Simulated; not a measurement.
# Zone-centre vibrations of LiBr

LiBr in the cubic space group Fm3̄m, a = 5.511 Å. Zone-centre modes computed with PBE by linear response (a plane-wave cutoff of 420 eV and 6 × 6 × 6 k-points), at the computed lattice constants. Each line is drawn with a width of 4 cm⁻¹, chosen for the plot; the lines are those of transverse modes, and the longitudinal ones of polar modes lie higher.

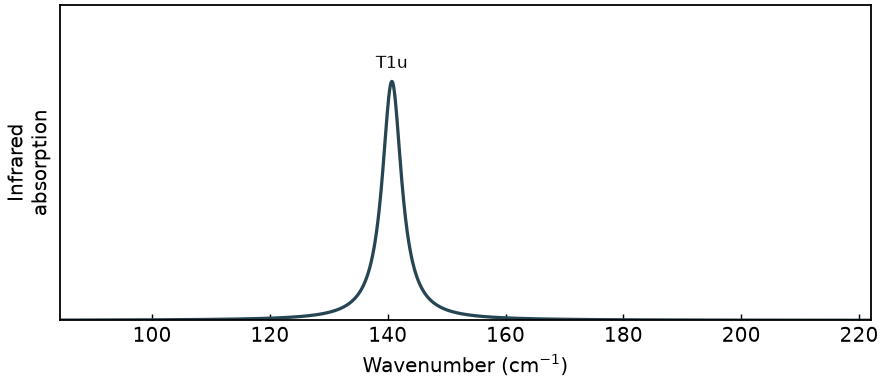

With two atoms in the primitive cell there are 3 optical modes. The two transverse ones lie at 140.7 cm⁻¹; the longitudinal one is lifted by its electric field. The vibrations raise the dielectric constant from 3.41 (electrons alone) to 17.73. By the Lyddane–Sachs–Teller relation the longitudinal partner of the single infrared mode then lies at 321 cm⁻¹.

Measured cost: 4.5 s on 4 threads of Arm Neoverse V1, shared host (DFPT phonons, PBE, LiBr, 2 atoms, k-mesh 6×6×6, cutoff 420 eV).
